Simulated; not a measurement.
## Geometry relaxation of Ca₃LaSi₈ (part 1 of 2)

Ca₃LaSi₈ (disordered cell, 24 atoms in the cell), computed with DFT PBE, scalar-relativistic, plane waves, PAW, no spin polarisation.

The structure derives from a Materials Project entry. It belongs to a series of runs on one base structure; here: atoms packed at random, overlaps relaxed.

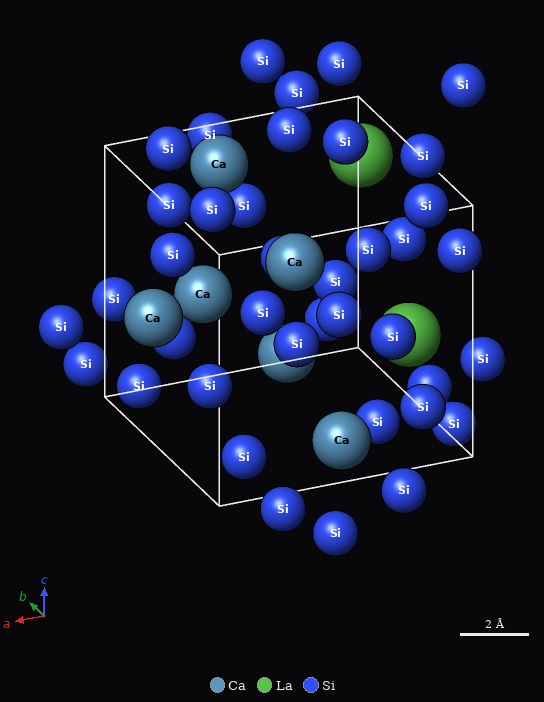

The structure as given in the input (spheres-only view of the cell of the calculation, seen at an oblique angle; bonded neighbours outside the cell are drawn too).

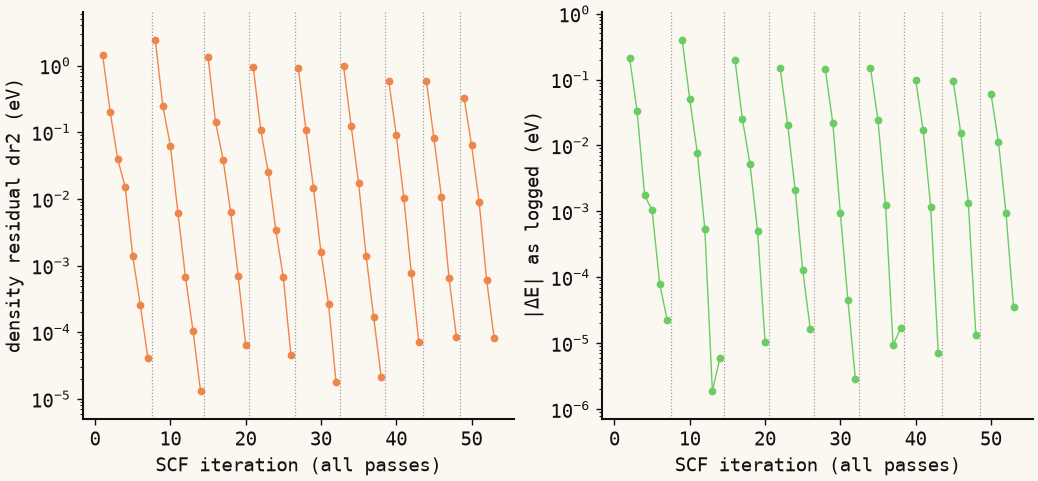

Convergence of the self-consistent field: density residual dr2 and size of the energy change against the SCF iteration. The dotted lines part the SCF passes of the relaxation: geometry steps, rejected trials and re-solves on a re-selected basis. The 9 passes take 5 to 7 iterations each, 53 in all.

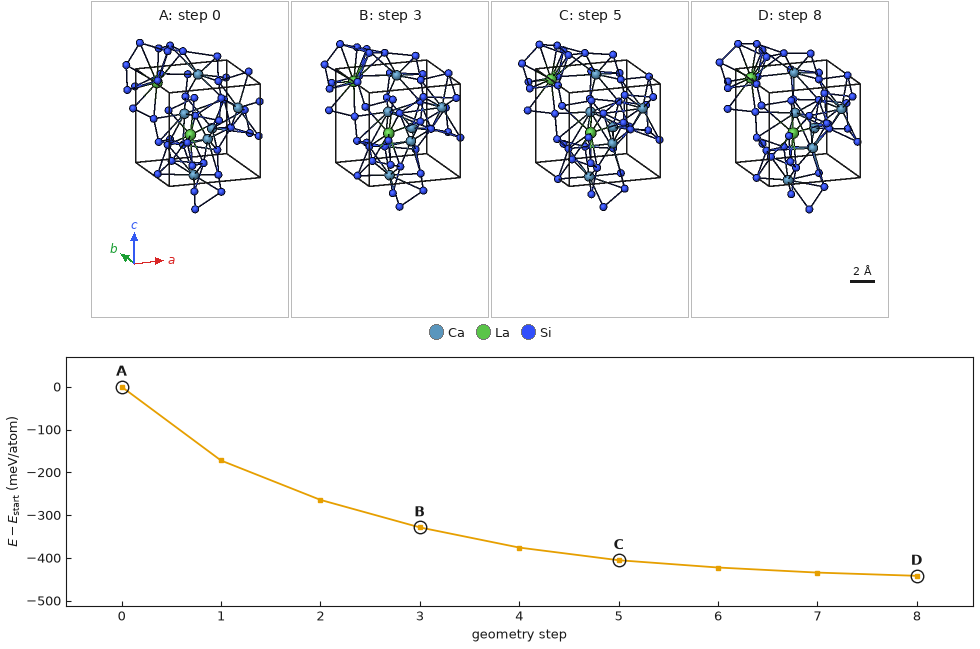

Frames of the relaxation (ball-and-stick view of the cell of the calculation, with bonded neighbours outside it, seen slightly off an axis) above the curves, on which the letters mark them (the first geometry is step 0 here and step 1 in the log).

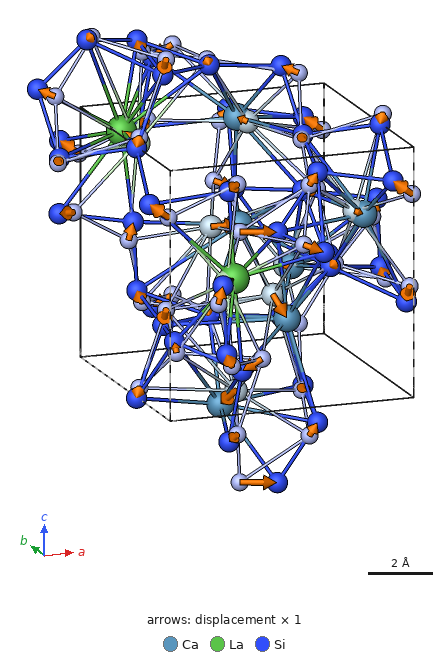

Start (faint) and end (solid) with the displacements as orange arrows, at true length (ball-and-stick view of the cell of the calculation, with bonded neighbours outside it, seen slightly off an axis). The energy falls by 442 meV per atom in 8 geometry steps. Largest force component: 3.9 eV/Å at the start, 0.19 eV/Å at the end. Si22 moves most: 1.19 Å. By element the largest moves are Si 1.19 Å, Ca 0.97 Å, La 0.66 Å. The cell stays as it was. Among the contacts that change: Si9–Si10 3.652 → 2.411 Å, Ca2–Si21 4.593 → 3.429 Å, La8–Si18 4.141 → 3.109 Å, Ca4–Si16 4.345 → 3.315 Å. New bonds form: Ca4–Si10 (3.85 → 2.85 Å), La8–Si18 (4.14 → 3.11 Å), Si12–Si21 (3.25 → 2.42 Å), Si13–Si18 (3.09 → 2.39 Å). Bonds break: Si16–Si24 (2.11 → 2.83 Å). Among the angles that change: Ca2–Si22–Si21 100.1° → 142.1°, Ca3–Si12–Si14 133.6° → 96.7°, La8–Si11–Si18 99.5° → 65.7°. (Atoms are counted from 1 in the order of the input.)

These pictures come from the run below.

### Input file
```yaml
crystal:
  lattice:
    - [8.1867435928, 0.0, 0.0]
    - [0.0, 8.1867435928, 0.0]
    - [0.0, 0.0, 8.1867435928]
  atoms:
    - { symbol: Ca, position: [0.3813021267, 0.302397031, 0.0082592956] }
    - { symbol: Ca, position: [0.5616845053, 0.3795867095, 0.3551567289] }
    - { symbol: Ca, position: [0.8944205078, 0.3747058632, 0.6595771683] }
    - { symbol: Ca, position: [0.406983614, 0.6507761144, 0.5719540965] }
    - { symbol: Ca, position: [0.8252268784, 0.9626150037, 0.2971846598] }
    - { symbol: Ca, position: [0.6238642111, 0.8323062865, 0.9247518824] }
    - { symbol: La, position: [0.2418190942, 0.0248743124, 0.5222669164] }
    - { symbol: La, position: [0.12397517, 0.7031534111, 0.9184956181] }
    - { symbol: Si, position: [0.5599285658, 0.0338687147, 0.6432051101] }
    - { symbol: Si, position: [0.8639248633, 0.7081503108, 0.665359369] }
    - { symbol: Si, position: [0.0189220534, 0.3957311957, 0.0294914612] }
    - { symbol: Si, position: [0.0192788589, 0.0715622384, 0.7928565732] }
    - { symbol: Si, position: [0.3949375513, 0.6625450478, 0.2381582926] }
    - { symbol: Si, position: [0.2737325968, 0.9955239306, 0.9214535111] }
    - { symbol: Si, position: [0.702434456, 0.4419417741, 0.9451871745] }
    - { symbol: Si, position: [0.9029399502, 0.6128806181, 0.3868729892] }
    - { symbol: Si, position: [0.3769485151, 0.9985535169, 0.2137352055] }
    - { symbol: Si, position: [0.1323336868, 0.4061003396, 0.3278696403] }
    - { symbol: Si, position: [0.756651977, 0.620815976, 0.1602010059] }
    - { symbol: Si, position: [0.0907811511, 0.1768321226, 0.2187897678] }
    - { symbol: Si, position: [0.6513764649, 0.2154114591, 0.8261796341] }
    - { symbol: Si, position: [0.4003541035, 0.3127389389, 0.6380614358] }
    - { symbol: Si, position: [0.1728317027, 0.7823708489, 0.2588170068] }
    - { symbol: Si, position: [0.091889681, 0.7117261234, 0.5319111402] }
basis:
  ecutwfc: 420
kpoints:
  mp_grid: { grid: [1, 1, 1] }
hamiltonian:
  xc: pbe
scf:
  occupations: { method: gaussian, width: 0.1 }
  convergence: { dr2_threshold: 0.0001 }
output:
  forces: true
  stress: false
  eigenvalues: true
relax:
  adjacent_minimum: "off"
  f_tol: 0.3
  max_steps: 10
```

Run as:
```bash
dft run input.yaml --threads 8 --pin off --max-ram 14336MiB --backend cpu --events-out ev --progress --plain --runs-dir out
```

### What the program printed
```
Warning: scf.convergence.dr2_threshold = 1e-4 eV is looser than this run's default, which is 1e-7 eV or tighter. The error in the forces grows as the threshold's square root, so leave the key out unless less accurate forces are enough
Engine: dft, aarch64-unknown-linux-gnu
Pseudopotentials: kind: paw
Pseudopotential: Ca, paw, valence charge 10, recommended cutoff 420 eV (normal), Ca.paw
Pseudopotential: La, paw, valence charge 11, recommended cutoff 420 eV (normal), La.paw
Pseudopotential: Si, paw, valence charge 4, recommended cutoff 420 eV (normal), Si.paw
Functional definition: PBE
  parameter kappa = 0.804
  parameter beta = 0.06672455060314922
  exchange = pbe_x(kappa = kappa, mu = beta*pi^2/3)
  correlation = pbe_c(beta = beta)
Crystal: 24 atoms, lattice volume = 548.698 Å³
Basis set: ecut = 420 eV, 10827 PW (Γ), exchange–correlation on 120×120×120 points (8 copies of the dense FFT grid, shifted against one another)
Bands: 97, of which v1, the nominal top of the filled ones, is band 73 counted from 1 (72 counted from 0)
Symmetry: 1 space group operations
Space group: P1 (ITA 1), of the structure as read, at distance tolerance 8.2e-5 Å
k-points: 1
Non-local potential: Ca, projectors of the file, l = 0: 3, l = 1: 2, l = 2: 2
Non-local potential: La, projectors of the file, l = 0: 3, l = 1: 2, l = 2: 2, l = 3: 3
Non-local potential: Si, projectors of the file, l = 0: 2, l = 1: 2, l = 2: 2
PAW form: soft (Blöchl's): semilocal exchange-correlation on the pseudo side does not see the compensation charge
PAW one-centre angular grid: Ca, 110 points (default); XC on 64 Gauss nodes
PAW one-centre angular grid: La, 590 points (default); XC on 64 Gauss nodes
PAW one-centre angular grid: Si, 110 points (default); XC on 64 Gauss nodes
Initial density: superposition of atomic densities (neutral atoms: chi_scale 0, normalization atom), corrected by the library's trained network
Initial wavefunctions: pseudopotential atomic-orbital guess
Functional: x = pbe(κ = 0.804, μ = 0.2195149727645171), c = pbe(β = 0.06672455060314922)
SCF iter   1: F=—  HF=-33567.750018 eV  |F-HF|=—  |Δ(HF+E_count)|=         —  Δρ=9.30e-3  dr2=1.43e0  ethr=1.77e-3  ⟨swp⟩=11.0  Hψ=557  notcnv=0
preconditioner: auto → Resta (q_TF=auto, 2.188 Å⁻¹)  ε∞=7.2  [insulator: Δε(μ)=0.145 eV  Ē_g=5.750 eV  σ=0.100 eV  W_gap=0.69  n_scr=92 (ndim 8)  ℏωp=14.4 eV  f_vac=0.000  D(μ)=13.51/eV (n_scr^D=80)  ε∞_Penn≈7.2]
SCF iter   2: F=—  HF=-33567.536747 eV  |F-HF|=—  |Δ(HF+E_count)|=   2.13e-1  Δρ=4.71e-3  dr2=2.02e-1  ethr=9.80e-4  ⟨swp⟩=2.0  Hψ=118  notcnv=0  defer=14
SCF iter   3: F=—  HF=-33567.503339 eV  |F-HF|=—  |Δ(HF+E_count)|=   3.34e-2  Δρ=1.91e-3  dr2=3.95e-2  ethr=1.38e-4  ⟨swp⟩=2.0  Hψ=103  notcnv=0  defer=14
SCF iter   4: F=—  HF=-33567.501589 eV  |F-HF|=—  |Δ(HF+E_count)|=   1.75e-3  Δρ=7.94e-4  dr2=1.50e-2  ethr=2.70e-5  ⟨swp⟩=2.0  Hψ=131  notcnv=0  defer=16
SCF iter   5: F=—  HF=-33567.500546 eV  |F-HF|=—  |Δ(HF+E_count)|=   1.04e-3  Δρ=3.05e-4  dr2=1.39e-3  ethr=1.03e-5  ⟨swp⟩=2.0  Hψ=145  notcnv=0  defer=16
SCF iter   6: F=—  HF=-33567.500627 eV  |F-HF|=—  |Δ(HF+E_count)|=   8.05e-5  Δρ=1.25e-4  dr2=2.58e-4  ethr=9.55e-7  ⟨swp⟩=2.0  Hψ=146  notcnv=0  defer=16
SCF iter   7: F=-33567.500629 eV  HF=-33567.500649 eV  |F-HF|=2.07e-5  |Δ(HF+E_count)|=   2.24e-5  Δρ=4.76e-5  dr2=4.17e-5  ethr=6.85e-8  ⟨swp⟩=13.0  Hψ=527  notcnv=0
SCF 1 converged in 7 iterations: F = -33567.500629 eV  dr2 = 4.17e-5
  greatest PAW one-centre occupation: 0.995 electrons in one spin orbital (limit 2), on the Ca atom at site 3 (counted from 0), in its partial waves of l = 0
relax step   1: F+E_penalty+E_count = -33567.50062855 eV  Δ(F+E_penalty+E_count) = +0.000e0 eV  max|allowed force component| = 3.935e0 eV/Å  Δτ_max = 0.0000 Å  (7 SCF iters, accepted)
Initial density: handed on by an earlier stage of this run
Initial wavefunctions: those handed on with the density
iter 1 solved again at ethr=1.65e-3 eV; its pass at ethr=3.10e-3 eV (dr2=2.40e0 eV) is discarded
SCF iter   1: F=—  HF=-33572.088438 eV  |F-HF|=—  |Δ(HF+E_count)|=         —  Δρ=1.14e-2  dr2=2.39e0  ethr=1.65e-3  ⟨swp⟩=1.0  Hψ=420  notcnv=0  defer=11
preconditioner: auto → Resta (q_TF=auto, 2.188 Å⁻¹)  ε∞=7.3  [insulator: Δε(μ)=0.196 eV  Ē_g=5.708 eV  σ=0.100 eV  W_gap=0.83  n_scr=92 (ndim 8)  ℏωp=14.4 eV  f_vac=0.000  D(μ)=8.71/eV (n_scr^D=32)  ε∞_Penn≈7.3]
SCF iter   2: F=—  HF=-33571.694519 eV  |F-HF|=—  |Δ(HF+E_count)|=   3.94e-1  Δρ=5.07e-3  dr2=2.45e-1  ethr=1.63e-3  ⟨swp⟩=2.0  Hψ=110  notcnv=0  defer=11
SCF iter   3: F=—  HF=-33571.644607 eV  |F-HF|=—  |Δ(HF+E_count)|=   4.99e-2  Δρ=2.23e-3  dr2=6.25e-2  ethr=1.68e-4  ⟨swp⟩=2.0  Hψ=106  notcnv=0  defer=17
SCF iter   4: F=—  HF=-33571.636877 eV  |F-HF|=—  |Δ(HF+E_count)|=   7.73e-3  Δρ=7.74e-4  dr2=6.19e-3  ethr=4.28e-5  ⟨swp⟩=2.0  Hψ=112  notcnv=0  defer=17
SCF iter   5: F=—  HF=-33571.636334 eV  |F-HF|=—  |Δ(HF+E_count)|=   5.43e-4  Δρ=2.36e-4  dr2=6.77e-4  ethr=4.24e-6  ⟨swp⟩=2.0  Hψ=115  notcnv=0  defer=17
SCF iter   6: F=—  HF=-33571.636332 eV  |F-HF|=—  |Δ(HF+E_count)|=   1.89e-6  Δρ=8.99e-5  dr2=1.06e-4  ethr=4.64e-7  ⟨swp⟩=2.0  Hψ=105  notcnv=0  defer=17
SCF iter   7: F=-33571.636332 eV  HF=-33571.636338 eV  |F-HF|=6.18e-6  |Δ(HF+E_count)|=   5.91e-6  Δρ=2.91e-5  dr2=1.32e-5  ethr=6.85e-8  ⟨swp⟩=12.0  Hψ=567  notcnv=0
SCF 2 converged in 7 iterations: F = -33571.636332 eV  dr2 = 1.32e-5
relax step   2: F+E_penalty+E_count = -33571.63633159 eV  Δ(F+E_penalty+E_count) = -4.136e0 eV  max|allowed force component| = 1.881e0 eV/Å  Δτ_max = 0.1925 Å  (7 SCF iters, accepted)
iter 1 solved again at ethr=9.38e-4 eV; its pass at ethr=3.10e-3 eV (dr2=1.37e0 eV) is discarded
SCF iter   1: F=—  HF=-33574.076962 eV  |F-HF|=—  |Δ(HF+E_count)|=         —  Δρ=8.70e-3  dr2=1.36e0  ethr=9.38e-4  ⟨swp⟩=1.0  Hψ=377  notcnv=0  defer=18
preconditioner: auto → Resta (q_TF=auto, 2.188 Å⁻¹)  ε∞=7.3  [insulator: Δε(μ)=0.230 eV  Ē_g=5.732 eV  σ=0.100 eV  W_gap=0.90  n_scr=92 (ndim 8)  ℏωp=14.4 eV  f_vac=0.000  D(μ)=6.01/eV (n_scr^D=26)  ε∞_Penn≈7.3]
SCF iter   2: F=—  HF=-33573.876524 eV  |F-HF|=—  |Δ(HF+E_count)|=   2.00e-1  Δρ=4.05e-3  dr2=1.40e-1  ethr=9.33e-4  ⟨swp⟩=2.0  Hψ=105  notcnv=0  defer=18
SCF iter   3: F=—  HF=-33573.851737 eV  |F-HF|=—  |Δ(HF+E_count)|=   2.48e-2  Δρ=2.06e-3  dr2=3.89e-2  ethr=9.56e-5  ⟨swp⟩=3.0  Hψ=130  notcnv=0  defer=18
SCF iter   4: F=—  HF=-33573.846589 eV  |F-HF|=—  |Δ(HF+E_count)|=   5.15e-3  Δρ=6.17e-4  dr2=6.34e-3  ethr=2.66e-5  ⟨swp⟩=3.0  Hψ=174  notcnv=0  defer=18
SCF iter   5: F=—  HF=-33573.846085 eV  |F-HF|=—  |Δ(HF+E_count)|=   5.04e-4  Δρ=2.17e-4  dr2=7.06e-4  ethr=4.34e-6  ⟨swp⟩=2.0  Hψ=103  notcnv=0  defer=18
SCF iter   6: F=-33573.846064 eV  HF=-33573.846074 eV  |F-HF|=1.01e-5  |Δ(HF+E_count)|=   1.06e-5  Δρ=7.85e-5  dr2=6.40e-5  ethr=6.85e-8  ⟨swp⟩=12.0  Hψ=576  notcnv=0
SCF 3 converged in 6 iterations: F = -33573.846064 eV  dr2 = 6.40e-5
relax step   3: F+E_penalty+E_count = -33573.84606393 eV  Δ(F+E_penalty+E_count) = -2.210e0 eV  max|allowed force component| = 1.083e0 eV/Å  Δτ_max = 0.1913 Å  (6 SCF iters, accepted)
iter 1 solved again at ethr=6.59e-4 eV; its pass at ethr=3.10e-3 eV (dr2=9.63e-1 eV) is discarded
SCF iter   1: F=—  HF=-33575.562211 eV  |F-HF|=—  |Δ(HF+E_count)|=         —  Δρ=7.65e-3  dr2=9.63e-1  ethr=6.59e-4  ⟨swp⟩=1.0  Hψ=381  notcnv=0  defer=18
preconditioner: auto → Resta (q_TF=auto, 2.188 Å⁻¹)  ε∞=7.2  [insulator: Δε(μ)=0.273 eV  Ē_g=5.755 eV  σ=0.100 eV  W_gap=0.95  n_scr=92 (ndim 8)  ℏωp=14.4 eV  f_vac=0.000  D(μ)=3.53/eV (n_scr^D=6)  ε∞_Penn≈7.2]
SCF iter   2: F=—  HF=-33575.412541 eV  |F-HF|=—  |Δ(HF+E_count)|=   1.50e-1  Δρ=3.68e-3  dr2=1.08e-1  ethr=6.59e-4  ⟨swp⟩=2.0  Hψ=102  notcnv=0  defer=18
SCF iter   3: F=—  HF=-33575.391849 eV  |F-HF|=—  |Δ(HF+E_count)|=   2.07e-2  Δρ=1.53e-3  dr2=2.50e-2  ethr=7.42e-5  ⟨swp⟩=2.0  Hψ=105  notcnv=0  defer=18
SCF iter   4: F=—  HF=-33575.389757 eV  |F-HF|=—  |Δ(HF+E_count)|=   2.09e-3  Δρ=4.96e-4  dr2=3.38e-3  ethr=1.71e-5  ⟨swp⟩=2.0  Hψ=113  notcnv=0  defer=18
SCF iter   5: F=—  HF=-33575.389629 eV  |F-HF|=—  |Δ(HF+E_count)|=   1.28e-4  Δρ=2.05e-4  dr2=6.64e-4  ethr=2.31e-6  ⟨swp⟩=2.0  Hψ=113  notcnv=0  defer=18
SCF iter   6: F=-33575.389607 eV  HF=-33575.389613 eV  |F-HF|=5.72e-6  |Δ(HF+E_count)|=   1.65e-5  Δρ=6.65e-5  dr2=4.59e-5  ethr=6.85e-8  ⟨swp⟩=12.0  Hψ=567  notcnv=0
SCF 4 converged in 6 iterations: F = -33575.389607 eV  dr2 = 4.59e-5
  greatest PAW one-centre occupation: 0.995 electrons in one spin orbital (limit 2), on the Ca atom at site 1 (counted from 0), in its partial waves of l = 0
relax step   4: F+E_penalty+E_count = -33575.38960692 eV  Δ(F+E_penalty+E_count) = -1.544e0 eV  max|allowed force component| = 8.972e-1 eV/Å  Δτ_max = 0.1950 Å  (6 SCF iters, accepted)
iter 1 solved again at ethr=6.16e-4 eV; its pass at ethr=3.10e-3 eV (dr2=8.99e-1 eV) is discarded
SCF iter   1: F=—  HF=-33576.686275 eV  |F-HF|=—  |Δ(HF+E_count)|=         —  Δρ=7.69e-3  dr2=9.03e-1  ethr=6.16e-4  ⟨swp⟩=1.0  Hψ=409  notcnv=0  defer=7
preconditioner: auto → Resta (q_TF=auto, 2.188 Å⁻¹)  ε∞=7.2  [insulator: Δε(μ)=0.366 eV  Ē_g=5.773 eV  σ=0.100 eV  W_gap=0.99  n_scr=92 (ndim 8)  ℏωp=14.4 eV  f_vac=0.000  D(μ)=0.80/eV (n_scr^D=0)  ε∞_Penn≈7.2]
SCF iter   2: F=—  HF=-33576.543734 eV  |F-HF|=—  |Δ(HF+E_count)|=   1.43e-1  Δρ=3.76e-3  dr2=1.08e-1  ethr=6.16e-4  ⟨swp⟩=2.0  Hψ=105  notcnv=0  defer=7
SCF iter   3: F=—  HF=-33576.522014 eV  |F-HF|=—  |Δ(HF+E_count)|=   2.17e-2  Δρ=1.31e-3  dr2=1.48e-2  ethr=7.42e-5  ⟨swp⟩=2.0  Hψ=111  notcnv=0  defer=7
SCF iter   4: F=—  HF=-33576.521072 eV  |F-HF|=—  |Δ(HF+E_count)|=   9.42e-4  Δρ=3.51e-4  dr2=1.58e-3  ethr=1.02e-5  ⟨swp⟩=3.0  Hψ=161  notcnv=0  defer=18
SCF iter   5: F=—  HF=-33576.521027 eV  |F-HF|=—  |Δ(HF+E_count)|=   4.52e-5  Δρ=1.39e-4  dr2=2.67e-4  ethr=1.08e-6  ⟨swp⟩=2.0  Hψ=104  notcnv=0  defer=18
SCF iter   6: F=-33576.521030 eV  HF=-33576.521029 eV  |F-HF|=1.37e-7  |Δ(HF+E_count)|=   2.86e-6  Δρ=4.27e-5  dr2=1.79e-5  ethr=6.85e-8  ⟨swp⟩=12.0  Hψ=543  notcnv=0
SCF 5 converged in 6 iterations: F = -33576.521030 eV  dr2 = 1.79e-5
relax step   5: F+E_penalty+E_count = -33576.52102956 eV  Δ(F+E_penalty+E_count) = -1.131e0 eV  max|allowed force component| = 6.922e-1 eV/Å  Δτ_max = 0.1931 Å  (6 SCF iters, accepted)
iter 1 solved again at ethr=6.69e-4 eV; its pass at ethr=3.10e-3 eV (dr2=9.77e-1 eV) is discarded
SCF iter   1: F=—  HF=-33577.406621 eV  |F-HF|=—  |Δ(HF+E_count)|=         —  Δρ=8.47e-3  dr2=9.76e-1  ethr=6.69e-4  ⟨swp⟩=1.0  Hψ=435  notcnv=0  defer=3
preconditioner: auto → Resta (q_TF=auto, 2.188 Å⁻¹)  ε∞=7.2  [insulator: Δε(μ)=0.410 eV  Ē_g=5.766 eV  σ=0.100 eV  W_gap=1.00  n_scr=92 (ndim 8)  ℏωp=14.4 eV  f_vac=0.000  D(μ)=0.34/eV (n_scr^D=0)  ε∞_Penn≈7.2]
SCF iter   2: F=—  HF=-33577.255953 eV  |F-HF|=—  |Δ(HF+E_count)|=   1.51e-1  Δρ=4.27e-3  dr2=1.26e-1  ethr=6.69e-4  ⟨swp⟩=2.0  Hψ=104  notcnv=0  defer=3
SCF iter   3: F=—  HF=-33577.231990 eV  |F-HF|=—  |Δ(HF+E_count)|=   2.40e-2  Δρ=1.41e-3  dr2=1.72e-2  ethr=8.62e-5  ⟨swp⟩=2.0  Hψ=103  notcnv=0  defer=3
SCF iter   4: F=—  HF=-33577.230717 eV  |F-HF|=—  |Δ(HF+E_count)|=   1.27e-3  Δρ=3.48e-4  dr2=1.38e-3  ethr=1.18e-5  ⟨swp⟩=2.0  Hψ=123  notcnv=0  defer=19
SCF iter   5: F=—  HF=-33577.230708 eV  |F-HF|=—  |Δ(HF+E_count)|=   9.41e-6  Δρ=1.23e-4  dr2=1.67e-4  ethr=9.46e-7  ⟨swp⟩=2.0  Hψ=110  notcnv=0  defer=19
SCF iter   6: F=-33577.230717 eV  HF=-33577.230725 eV  |F-HF|=7.51e-6  |Δ(HF+E_count)|=   1.68e-5  Δρ=3.80e-5  dr2=2.13e-5  ethr=6.85e-8  ⟨swp⟩=11.0  Hψ=574  notcnv=0
SCF 6 converged in 6 iterations: F = -33577.230717 eV  dr2 = 2.13e-5
```

Run time: the PBE relaxation behind this (24 atoms in its input) needed 9.6 s on 8 threads of Arm Neoverse V1, with a peak memory of 0.62 GiB. The host was shared, and the program was a development build.
